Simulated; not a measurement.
# Infrared lines of GaN

GaN (space group P6₃mc, No. 186); a = 3.152 Å and c = 5.138 Å. Zone-centre modes computed with LDA by linear response (a plane-wave cutoff of 420 eV and 9 × 9 × 6 k-points), at the computed lattice constants. Each line is drawn with a width of 8 cm⁻¹, chosen for the plot; the lines are those of transverse modes, and the longitudinal ones of polar modes lie higher.

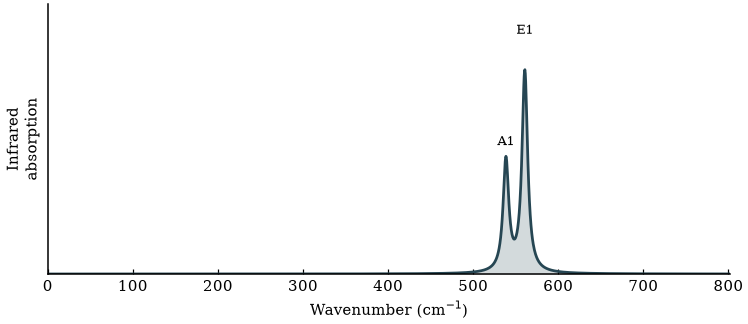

Of the 12 modes at the zone centre three are acoustic. The other 9 lie at six frequencies. The strongest infrared line is the E1 one at 560.7 cm⁻¹.

| frequency (cm⁻¹) | modes | infrared (strongest = 100) |
| --- | --- | --- |
| 139.8 | 2 | 0 |
| 335.9 | 1 | 0 |
| 538.5 | 1 | 55 |
| 560.7 | 2 | 100 |
| 569.8 | 2 | 0 |
| 698.2 | 1 | 0 |

Measured cost: 94 s on 4 threads of AMD EPYC (Zen 3), shared host (DFPT phonons, LDA, GaN, 4 atoms, k-mesh 9×9×6, cutoff 420 eV).
